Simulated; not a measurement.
System: CeAg, space group Pm-3m, 4 atoms in the cell, a database entry, rescaled.

```xyz
4
Lattice="3.7602 0.0000 0.0000 0.0000 3.7602 0.0000 0.0000 0.0000 7.5203" Properties=species:S:1:pos:R:3 pbc="T T T"
Ag    0.0000    0.0000    0.0000
Ag    0.0000    0.0000    3.7602
Ce    1.8801    1.8801    1.8801
Ce    1.8801    1.8801    5.6402
```

Level of theory: DFT with PBE, PAW plane waves, Ueff = 3.61 eV on Ce f, spin-polarised, 5×5×3 k mesh, 420 eV cutoff.

How will the Ce f shell be filled?

Counting eigenvalues over 0.6 as filled, Ce has 1 filled f state (f¹), 1 up and 0 down; the eigenvalues sum to 1.1.

The run may have settled in a state above the lowest, so this need not be the ground state.

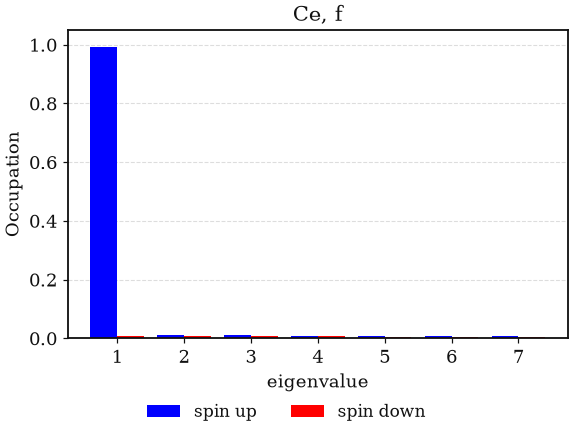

Eigenvalues of the local occupation matrix of the f shell (Löwdin-orthogonalised atomic projectors).

Cost: the run behind this (4 atoms in its input) took 75 s of wall time on one thread (processor not recorded). The program was a development build.
